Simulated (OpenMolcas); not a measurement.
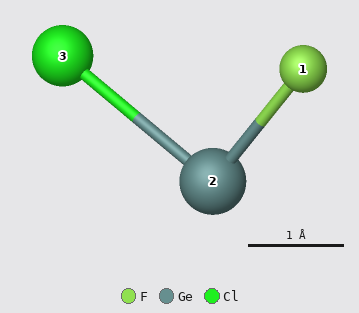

**Figure 1.** The structure as given in the input (ball-and-stick view, seen at a tilt; atoms are numbered from 1 in the order of the input). Sticks mark near contacts. Bond lengths as drawn: Cl–Ge 2.18 Å and F–Ge 1.75 Å.

# Single-point calculation of GeClF (part 1 of 2)

- system: GeClF, multiplicity 3, SMILES [F][Ge][Cl]
- method: revPBE/def2-TZVP, UKS (OpenMolcas 26.06)

The geometry is that of the parent species in another charge or spin state. The geometry comes from this level: PBE0-D4/def2-TZVP.

**Input file**
```
&GATEWAY
  BasLib=$CurrDir
  Coord
  3
  angstrom
  F        0.110400       1.418700       0.206200
  Ge      -0.762800       0.035600      -0.410300
  Cl       0.641600      -1.519100       0.191000
  Basis=def2-TZVP
  Group=NoSym

&SEWARD
  GridInput
  Grid=UltraFine
  End of Grid

&SCF
  UHF
  Spin=3
  KSDFT=revPBE
  Thresholds=1e-10 1e-07 1e-07 1e-05
  PrOrbitals=1 1
```

Machine: 1 thread of Arm Neoverse V1, 24 GiB of memory available, shared host.

Run as:
```bash
export MOLCAS_MEM=1860
pymolcas test.input > test.log
```

**Log**
```
--- Start Module: gateway ---

                                              &GATEWAY

                       available to each process: 1.9 GB of memory, 1 thread

 Basis Set     1 Label: F.DEF2-TZVP
 Basis set is read from library:.
 basistype.tbl is not found

 Basis Set     2 Label: GE.DEF2-TZVP
 Basis set is read from library:.
 basistype.tbl is not found

 Basis Set     3 Label: CL.DEF2-TZVP
 Basis set is read from library:.
 basistype.tbl is not found

++    Symmetry information:
      ---------------------

                    Character Table for C1

                             E
                    a        1  x, y, xy, Rz, z, xz, Ry, yz, Rx, I
--

++    Basis set information:
      ----------------------

      Basis set label: F.DEF2-TZVP.........

      Electronic valence basis set:
      ------------------
      Associated Effective Charge   9.000000 au
      Associated Actual Charge      9.000000 au
      Nuclear Model: Point charge

      Shell  nPrim  nBasis  Cartesian Spherical Contaminant
         s      11       5        X
         p       6       3        X
         d       2       2                 X
         f       1       1                 X

      Basis set label: GE.DEF2-TZVP.........

      Electronic valence basis set:
      ------------------
      Associated Effective Charge  32.000000 au
      Associated Actual Charge     32.000000 au
      Nuclear Model: Point charge

      Shell  nPrim  nBasis  Cartesian Spherical Contaminant
         s      17       6        X
         p      12       5        X
         d       8       4                 X
         f       1       1                 X

      Basis set label: CL.DEF2-TZVP.........

      Electronic valence basis set:
      ------------------
      Associated Effective Charge  17.000000 au
      Associated Actual Charge     17.000000 au
      Nuclear Model: Point charge

      Shell  nPrim  nBasis  Cartesian Spherical Contaminant
         s      14       5        X
         p       9       5        X
         d       3       2                 X
         f       1       1                 X
--

++    Molecular structure info:
      -------------------------

                    ************************************************
                    **** Cartesian Coordinates / bohr, angstrom ****
                    ************************************************

     Center  Label                x              y              z                     x              y              z
        1      F1               0.208626       2.680954       0.389662              0.110400       1.418700       0.206200
        2      GE2             -1.441483       0.067274      -0.775355             -0.762800       0.035600      -0.410300
        3      CL3              1.212448      -2.870683       0.360938              0.641600      -1.519100       0.191000

                    ***************************************
                    *    InterNuclear Distances / bohr    *
                    ***************************************

               1 F1            2 GE2           3 CL3
    1 F1       0.000000
    2 GE2      3.303248        0.000000
    3 CL3      5.641734        4.118993        0.000000

                    *******************************************
                    *    InterNuclear Distances / angstrom    *
                    *******************************************

               1 F1            2 GE2           3 CL3
    1 F1       0.000000
    2 GE2      1.748003        0.000000
    3 CL3      2.985477        2.179677        0.000000
--

            Nuclear Potential Energy            246.37735188 au

--- Stop Module: gateway /rc=_RC_ALL_IS_WELL_ ---

--- Start Module: seward ---

                                              &SEWARD

                       available to each process: 1.9 GB of memory, 1 thread

               SEWARD will generate:
                  Multipole Moment integrals up to order  2
                  Kinetic Energy integrals
                  Nuclear Attraction integrals (point charge)
                  One-Electron Hamiltonian integrals
                  Velocity integrals
                  Orbital angular momentum around ( -0.4707  -0.3478  -0.2916 )
                  Velocity quadrupole around ( -0.4707  -0.3478  -0.2916 )
                  Two-Electron Repulsion integrals

                   Integrals are discarded if absolute value <: 1.00E-14
                   Integral cutoff threshold is set to       <: 1.00E-16

            Nuclear Potential Energy            246.37735188 au

      Basis set specifications :
      Symmetry species         a
      Basis functions          116

--- Stop Module: seward /rc=_RC_ALL_IS_WELL_ ---
--- Module seward spent 5 seconds ---

--- Start Module: scf ---

                                                &SCF

                       available to each process: 1.9 GB of memory, 1 thread

++    Input section:
      --------------

      Header of the integral files:

      Cartesian coordinates in angstrom:
      -----------------------------------------------------
      No.  Label        X            Y            Z
      -----------------------------------------------------
       1   F1         0.11040000   1.41870000   0.20620000
       2   GE2       -0.76280000   0.03560000  -0.41030000
       3   CL3        0.64160000  -1.51910000   0.19100000
      -----------------------------------------------------
      Nuclear repulsion energy =  246.37735188
--

++    Orbital specifications:
      -----------------------

      Symmetry species               1
                                     a
      Frozen orbitals                0
      Start temperature = 0.500
      End temperature   = 0.010
      Temperature Factor= 0.460
      Deleted orbitals               0
      Total number of orbitals     116
      Number of basis functions    116
--

      Molecular charge                           0.000

      Numerical integration parameters
      --------------------------------
      Radial quadrature type:                         MHL
      Size of radial grid:                            99
      Lebedev angular grid:                           41
      Angular grid pruned with the crowding factor:  1.00E+10
                                 and fading factor:  1.00E+01
      Screening threshold for integral computation:   1.00E-11
      Radial quadrature accuracy:                     1.00E-25
      Maximum batch size:                             128
      AO values are stored on disk
      The same grid will be used for all iterations.

      DFT functional specifications
      -----------------------------
      Using Libxc version: 6.2.2
      Please cite the following reference:
      S. Lehtola, C. Steigemann, M. J.T. Oliveira, and M. A.L. Marques.,  SoftwareX 7, 1–5 (2018) doi:10.1016/j.softx.2017.11.002

      * Revised PBE from Zhang & Yang
        - Y. Zhang and W. Yang.,  Phys. Rev. Lett. 80, 890 (1998) doi:10.1103/PhysRevLett.80.890
      * Perdew, Burke & Ernzerhof
        - J. P. Perdew, K. Burke, and M. Ernzerhof.,  Phys. Rev. Lett. 77, 3865 (1996) doi:10.1103/PhysRevLett.77.3865
        - J. P. Perdew, K. Burke, and M. Ernzerhof.,  Phys. Rev. Lett. 78, 1396 (1997) doi:10.1103/PhysRevLett.78.1396

++    Optimization specifications:
      ----------------------------

      SCF Algorithm: Conventional USCF
      D(i)-D(i-1) density differences are used
      Number of density matrices in core                 5
      Maximum number of NDDO SCF iterations            400
      Maximum number of HF SCF iterations              400
      Threshold for SCF energy change             1.00E-10
      Threshold for density matrix                1.00E-07
      Threshold for Fock matrix                   1.00E-07
      Threshold for linear dependence             1.00E-09
      Threshold at which DIIS is turned on        1.50E-01
      Maximum depth in the DIIS procedure                5
      Maximum depth in the BFGS Hessian update          30
      Threshold at which QNR/C2DIIS is turned on  7.50E-02
      Threshold for Norm(delta) (QNR/C2DIIS)      1.00E-05
      All orbitals punched on: UHFORB
--

      Input vectors read from INPORB
      Orbital file label: *Guess orbitals

++ Convergence information
                               UHF REVPBE     iterations: Energy and convergence statistics

Iter     Tot. REVPBE     One-elec.       Two-elec.     Energy      Max Dij or  Max Fij      DNorm      TNorm      AccCon     Time
         Energy          Energy          Energy        Change      Delta Norm                                                in Sec.

 The total and one-electron energies are shifted by a value of      2000. a.u.

   1  -634.996794218 -2268.769950011  1387.395803918   0.00E+00    4.47E-01*   6.65E+00*    1.08E+01   4.23E+02   None         2.
   2  -633.261250749 -2259.627020845  1379.988418220   1.74E+00*   4.47E-01*   3.00E-13     8.01E+00   4.21E+02   EDIIS        2.
   3  -635.747932840 -2281.789150019  1399.663865303  -2.49E+00*   5.39E-01*   2.31E-01*    3.74E+00   4.25E+02   EDIIS        2.
   4  -632.422642326 -2274.861371825  1396.061377623   3.33E+00*   2.71E-01*   1.72E-01*    4.69E+00   4.24E+02   EDIIS        2.
   5  -636.653267075 -2272.123144291  1389.092525339  -4.23E+00*   4.43E-01*   9.98E-02*    2.87E+00   4.23E+02   EDIIS        2.
   6  -636.418424661 -2282.929055361  1400.133278823   2.35E-01*   5.70E-02*   6.02E-02*    2.03E+00   4.25E+02   EDIIS        2.
   7  -636.784235566 -2279.435979645  1396.274392203  -3.66E-01*   8.29E-01*   3.64E-02*    8.88E-01   4.24E+02   EDIIS        2.
   8  -636.681922703 -2275.601498734  1392.542224156   1.02E-01*   1.52E-01*   1.69E-02*    1.36E+00   4.24E+02   EDIIS        2.
   9  -636.792303376 -2275.253898616  1392.084243364  -1.10E-01*   5.58E-02*   1.26E-02*    4.08E-01   4.24E+02   EDIIS        2.
  10  -636.797862613 -2277.847537513  1394.672323024  -5.56E-03*   1.37E-01*   1.46E-02*    1.47E-01   4.24E+02   EDIIS        2.

       Fermi aufbau procedure completed!
      nOcc(alpha)=   30
      nOcc(beta) =   28
```

Timing: the OpenMolcas run behind this (3 atoms in its input) took 48 s of wall time on one thread of Arm Neoverse V1. The machine was shared with other jobs, which can slow a run.
